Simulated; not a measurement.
Single-point calculation, with input and output: C₂H₂ClSi (charge +1)

- system: C₂H₂ClSi, charge +1
- method: RHF-CCSD(T), frozen core/def2-TZVPP

The geometry comes from this level: PBE0-D4/def2-TZVP.

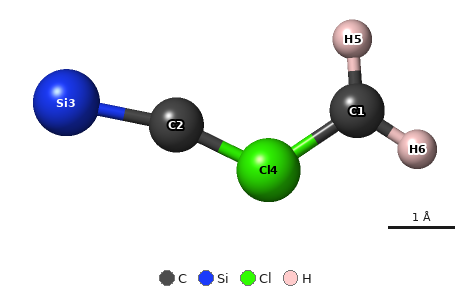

The input geometry (ball-and-stick view, seen on its broad side; atoms are numbered from 1 in the order of the input). Bond lengths as drawn: C–Cl 1.56 to 1.62 Å, C–H 1.08 Å and C–Si 1.70 Å.

## Input file
```yaml
crystal:
  periodic: [false, false, false]
  atoms:
    - {symbol: C, position_ang: [-0.126971, 1.242077, -0.274142]}
    - {symbol: C, position_ang: [0.159044, -1.434588, 0.282721]}
    - {symbol: Si, position_ang: [0.158739, -2.954251, 1.044821]}
    - {symbol: Cl, position_ang: [0.308131, -0.251865, -0.718978]}
    - {symbol: H, position_ang: [-0.521250, 1.417846, 0.719331]}
    - {symbol: H, position_ang: [0.022308, 1.980771, -1.053754]}
basis:
  gaussian: {orbitals: def2-TZVPP}
total_charge: 1
correlation: {method: ccsd_t}
```

Run as:
```bash
dft run in.yaml --threads 2 --pin off --events-out ev --progress --plain --max-ram 4352MiB
```

## The program's output
```
Functional definition: HF
  name "HF"
  cite "Fock, Z. Phys. 61, 126 (1930) doi:10.1007/BF01340294"
  parent pbe
  exchange = exact_x
  correlation = 0
1047 factors; integrals over basis functions are off by at most 9.0e-4 eV
mean field evaluation 1: about -22439.4563 eV, gradient 4.1e1 eV
mean field evaluation 2: about -22439.7777 eV, gradient 4.1e1 eV
mean field evaluation 4: about -22444.1726 eV, gradient 7.5e0 eV
mean field evaluation 8: about -22444.3824 eV, gradient 8.2e-1 eV
mean field evaluation 16: about -22444.3864 eV, gradient 1.3e-6 eV
mean field evaluation 32: about -22444.3502 eV, gradient 2.6e0 eV
mean field evaluation 64: about -22439.5804 eV, gradient 8.2e0 eV
mean field evaluation 96: about -22439.5091 eV, gradient 1.1e-2 eV
mean field -22444.38638748 eV, -824.8159863883 hartree, gradient 1.4e-6 eV, S^2 0.000000; 1 other end points of the search recorded, 0 dependent functions left out; unrestricted orbitals would lower it
unrestricted determinant -22445.90348922 eV, -824.8717388489 hartree, S^2 0.9337
12 core orbitals not correlated: weight in the atoms' cores, before any rotation towards them, 1.000 or more for the frozen orbitals, at most 0.000 for the correlated occupied ones
reference -22444.38638748 eV, -824.8159863883 hartree; 10, 10 occupied and 152, 152 virtual orbitals, 1047 factors
second order -17.14665097 eV of doubles, -0.00000000 eV of singles
cycle   1  -16.69919858 eV  change    4.5e-1 eV  update   1.7e-1
cycle   2  -17.36476836 eV  change   -6.7e-1 eV  update   8.4e-2
cycle   3  -17.60529094 eV  change   -2.4e-1 eV  update   3.7e-2
cycle   4  -17.63099650 eV  change   -2.6e-2 eV  update   1.5e-2
cycle   5  -17.62549020 eV  change    5.5e-3 eV  update   9.3e-3
cycle   6  -17.63137274 eV  change   -5.9e-3 eV  update   4.5e-3
cycle   7  -17.63161234 eV  change   -2.4e-4 eV  update   2.0e-3
cycle   8  -17.63169979 eV  change   -8.7e-5 eV  update   7.2e-4
cycle   9  -17.63201362 eV  change   -3.1e-4 eV  update   3.1e-4
cycle  10  -17.63204210 eV  change   -2.8e-5 eV  update   1.1e-4
cycle  11  -17.63192825 eV  change    1.1e-4 eV  update   4.0e-5
cycle  12  -17.63197715 eV  change   -4.9e-5 eV  update   1.9e-5
cycle  13  -17.63196815 eV  change    9.0e-6 eV  update   6.6e-6
```

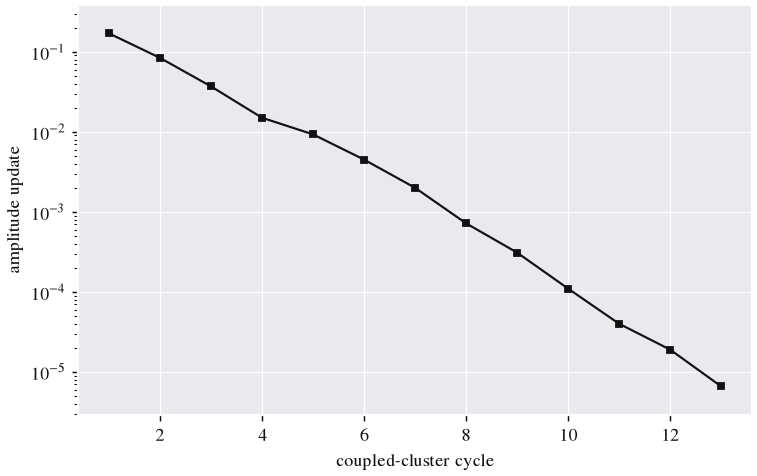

Convergence of the coupled-cluster equations: amplitude update against the coupled-cluster cycle. The residual falls at every step.

```
perturbative correction -1.25832633 eV, -0.0462426395 hartree
Total energy: -22463.27668195 eV, -825.5101919059 hartree
```

## Results in brief

- outcome: converged
- total energy: −22463.2767 eV
- mean-field energy: −22444.3864 eV
- CCSD correlation: −17.6320 eV
- (T) correction: −1.2583 eV
- T1 diagnostic: 0.024
- SCF solution under orbital rotations: stable within restricted orbitals
- hardware: 2 threads of Intel Xeon, 15 GiB of memory available, shared host
- wall time: 23 s (CPU time 44 s)
- peak memory: 1.5 GiB
